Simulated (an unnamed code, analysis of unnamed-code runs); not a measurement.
# A hop of H in NbPO5 (P4/nmm), charge +1, part 4 of 4

Wanted: path and barrier of a jump of H in NbPO5 (P4/nmm) at charge +1. The case: H turning about O, in a cell of 28 host atoms with 1 H put in.

unnamed code; plane-wave PAW DFT, PBEsol; nudged elastic band between two relaxed defect structures at fixed charge in a uniform background.

So far, barrier forward (eV): step 4 (nudged elastic band, charge +1) 0.120.

## (5) Single point at the top of the path, PBEsol

A single point at the top of the band gives the levels near the gap and the populations there.

This step: plane-wave PAW DFT, PBEsol; single point of a defect supercell on a structure of the PBEsol path.

Input file qp1.top.probe/input.yaml:

```yaml
crystal:
  lattice:
    - [0.0, 6.44834403, 4.0730392]
    - [6.44834403, 0.0, 4.0730392]
    - [6.44834403, 6.44834403, 0.0]
  atoms:
    - { symbol: Nb, position: [0.35038782, 0.85410282, 0.64239221] }
    - { symbol: Nb, position: [0.84985071, 0.35455999, 0.14287143] }
    - { symbol: Nb, position: [0.1413697, 0.65046469, 0.34655474] }
    - { symbol: Nb, position: [0.61219905, 0.12137441, 0.87566708] }
[... 4 atom lines left out ...]
    - { symbol: O, position: [0.25758962, 0.45642276, 0.53724961] }
    - { symbol: O, position: [0.7553623, 0.95147836, 0.04236302] }
    - { symbol: O, position: [0.45804581, 0.26881589, 0.73150587] }
    - { symbol: O, position: [0.9452193, 0.75303213, 0.24698335] }
    - { symbol: O, position: [0.36933575, 0.86339089, 0.13355636] }
    - { symbol: O, position: [0.87155641, 0.33384699, 0.66264507] }
[... 3 atom lines left out ...]
    - { symbol: O, position: [0.74247037, 0.94996095, 0.74346965] }
    - { symbol: O, position: [0.4421131, 0.25052932, 0.05013048] }
    - { symbol: O, position: [0.95390251, 0.75729623, 0.54042121] }
[... 8 atom lines left out ...]
    - { symbol: H, position: [0.9589363, 0.26822795, 0.72659457] }
total_charge: 1
basis:
  ecutwfc: 420
  xc_grid: 2
hamiltonian:
  xc: pbesol
kpoints:
  mp_grid: { grid: [1, 1, 1] }
scf:
  occupations: { method: fixed }
  max_iter: 100
output:
  forces: true
  eigenvalues: true
  eigenstates: { localisation: true }
  populations: true
  write_density: true
  write_potential: true
  volumetric_format: npy
  elf: true
checkpoint:
  write: "../qp1.top.probe.run"
  compress: false
  write_wavefunctions: false
  write_every: 100000
```

Run with:

```
$ dft run input.yaml --threads 4 --pin off --max-ram 7536MiB --backend cpu --events-out ev --progress --plain --runs-dir out
```

Numbers of over 12 decimals in the logs are rounded to 6 here.

What it wrote:

```text
[...]
Crystal: 29 atoms, lattice volume = 338.723 Å³
Basis set: ecut = 420 eV, 6633 PW (Γ), exchange–correlation on 108×108×128 points (8 copies of the dense FFT grid, shifted against one another)
Bands: 125, of which v1, the nominal top of the filled ones, is band 96 counted from 1 (95 counted from 0)
Symmetry: 1 space group operations
[...]
k-points: 1
[...]
SCF iter   1: F=—  HF=-32201.929074 eV  |F-HF|=—  |Δ(HF+E_count)|=         —  Δρ=1.04e-2  dr2=3.47e-1  ethr=1.77e-3  ⟨swp⟩=5.0  Hψ=492  notcnv=0  defer=24
[...]
SCF iter  10: F=-32201.858674 eV  HF=-32201.858674 eV  |F-HF|=2.10e-8  |Δ(HF+E_count)|=   1.52e-7  Δρ=3.84e-6  dr2=5.43e-8  ethr=5.21e-11  ⟨swp⟩=23.0  Hψ=1240  notcnv=0
SCF 1 converged in 10 iterations: F = -32201.858674 eV  dr2 = 5.43e-8
[...]
SCF converged after 10 iterations
Free energy (F): -32201.858674 eV
[...]
[... 5 atoms left out ...]
  atom  10  O      0.00217834     0.00217348    -0.00204896
  atom  11  O     -0.00229192    -0.00139690     0.00236507
  atom  12  O     -0.00257697     0.00182822    -0.00287587
  atom  13  O     -0.00054389    -0.00008271     0.00263119
  atom  14  O      0.00028299     0.00038096     0.00398356
  [... 3 atoms left out ...]
  atom  18  O     -0.00238716     0.00109425     0.00075593
  atom  19  O     -0.00181789    -0.00255681     0.00138875
  [... 9 atoms left out ...]
  atom  29  H      0.00018952     0.00128740    -0.00251411
  max |Σ_I F_I| component: 1.08e-4 eV/Å
--- Band table (eV) ---
[...]
--- Löwdin populations: 29 sites ---
  site symbol       q [e]
     0     Nb     11.4099
     1     Nb     11.4099
     2     Nb     11.3781
     3     Nb     11.3497
  [... 5 atoms left out ...]
     9      O      6.6762
    10      O      6.6176
    11      O      6.6401
    12      O      6.4590
    13      O      6.5994
  [... 3 atoms left out ...]
    17      O      6.6443
    18      O      6.6444
  [... 9 atoms left out ...]
    28      H      0.6092
  spilling = 0.010887 (of n_electrons = 192.000000)
[key lines of the parts left out:]
Fermi energy:    5.675364 eV
```

Elapsed: 2.8 s, on 4 threads of AMD EPYC 7R13 (Zen 3), shared host; peak memory 0.57 GiB; 8.8 s of CPU time.

Read from the output:

* free energy: -32201.8587 eV

States next to the filling edge at the first k-point, on the run's own zero (eigenstates.tsv). The participation number counts the atoms that a state is spread over, of 29; bands count from 0.

```csv
spin,band,energy (eV),occupation,participation,largest share on,share
both,90,4.928,2.00,6.9,O15,0.24
both,91,4.948,2.00,5.2,O16,0.30
both,92,4.961,2.00,3.5,O15,0.37
both,93,5.334,2.00,16.7,O24,0.07
both,94,5.435,2.00,16.5,O10,0.08
both,95,5.675,2.00,16.3,O28,0.07
both,96,8.846,0.00,3.0,Nb4,0.55
both,97,8.998,0.00,4.7,Nb4,0.41
both,98,9.062,0.00,5.3,Nb4,0.31
both,99,9.198,0.00,7.3,Nb4,0.26
both,100,9.294,0.00,5.2,Nb1,0.31
```

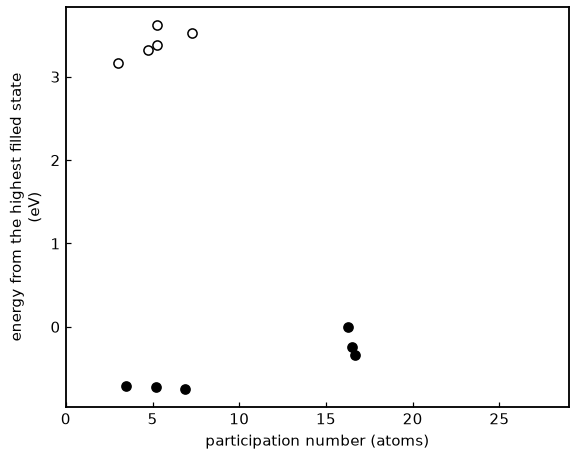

States next to the filling edge at the first k-point: energy against spread. Filled marks are occupied, open marks empty.

Under PBEsol at the zone centre alone, the highest filled state is spread over 16 of 29 atoms, and the lowest empty one, 3.17 eV above it, is spread over 3 of 29 atoms.

Löwdin populations of the atoms near the centre, and their excess over far atoms of the same element, which can also hold differences between inequivalent host sites (the log counts sites from 0):

```csv
atom,distance from the centre (Å),electrons,excess
O14,0.75,6.599,-0.029
Nb4,1.21,11.350,-0.060
H29,1.44,0.609,-
O10,2.33,6.676,0.048
O11,2.35,6.618,-0.011
O19,2.37,6.644,0.016
O18,2.41,6.644,0.016
Nb3,3.11,11.378,-0.032
```

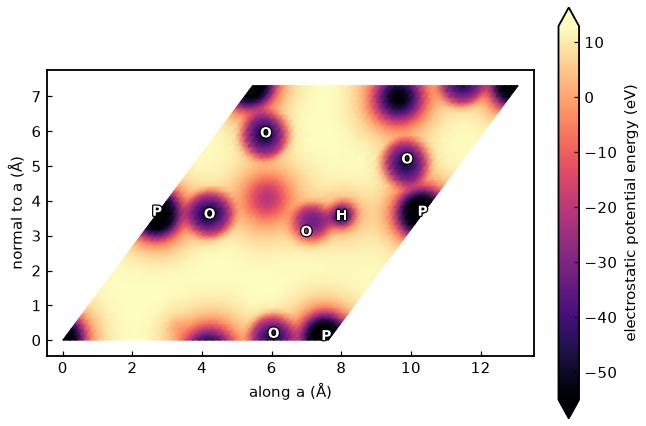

Electrostatic potential energy in the ac plane at fractional y = 0.265, through the centre, with atoms of P and O and H within 0.45 Å of it. With pseudopotentials it is smooth inside the atoms' cores, unlike the true potential.

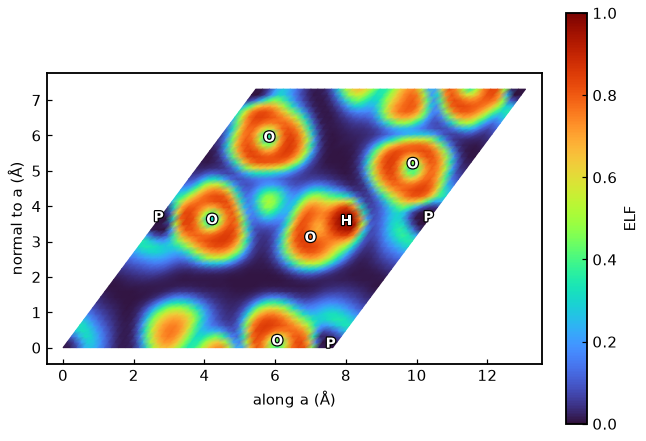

ELF in the ac plane at fractional y = 0.265, through the centre, with atoms of P and O and H within 0.45 Å of it. It is the smooth field of the valence electrons, not physical close to the nuclei.

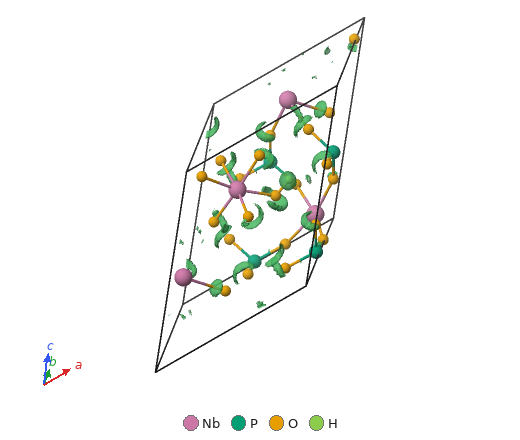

Surface of ELF = 0.85. Bonds to atoms that aren't drawn are left out.

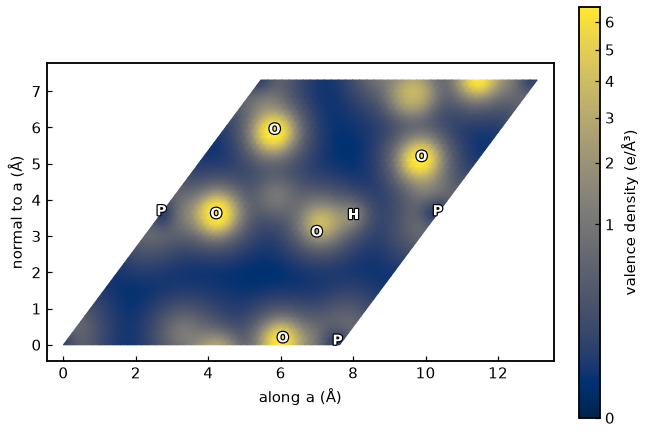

Valence density in the ac plane at fractional y = 0.265, through the centre, with atoms of P and O and H within 0.45 Å of it. It is the smooth field of the valence electrons, not physical close to the nuclei. The colour scale is stretched toward low values.

The distance between the highest filled and the lowest empty level goes from 3.28 eV at the start to 3.17 eV at the top.

## (6) Results

| Property | Result |
| --- | --- |
| barrier forward | 0.12 eV (in doubt, see below) |
| barrier backward | 0.12 eV |
| end less start | 0.00 eV |
| hop length | 2.81 Å |
| band iterations, as the log counts them | 21 |

The top of the band lies 0.12 eV above the start and 0.12 eV above the end, which are alike in energy and neighbours. The path has 2 maxima, and only the highest was climbed. In at least one step between neighbouring images a covalent bond changes partner or an atom goes far. The images sample such a step coarsely, so the top may lie higher. For hydrogen, zero-point energy and tunnelling change the rate much, so no rate follows from this barrier alone. No image-charge correction is applied; it largely cancels along a path if the charge stays localised alike. Keep in mind: sampling at the zone centre alone can move energies of charged and open-shell states by tenths of an eV or more in cells of this size; periodic copies of the defect are only 7.6 Å apart.

[Logs are printed without paths, hosts, clocks, repeated set-up lines and the standing remarks that a program may print on its own settings, such as how far it seeks lower states.]

[Hosts, paths, dates, database ids (printed as entryN), source tags and the programs' standing remarks are cut or masked in the printed files.]
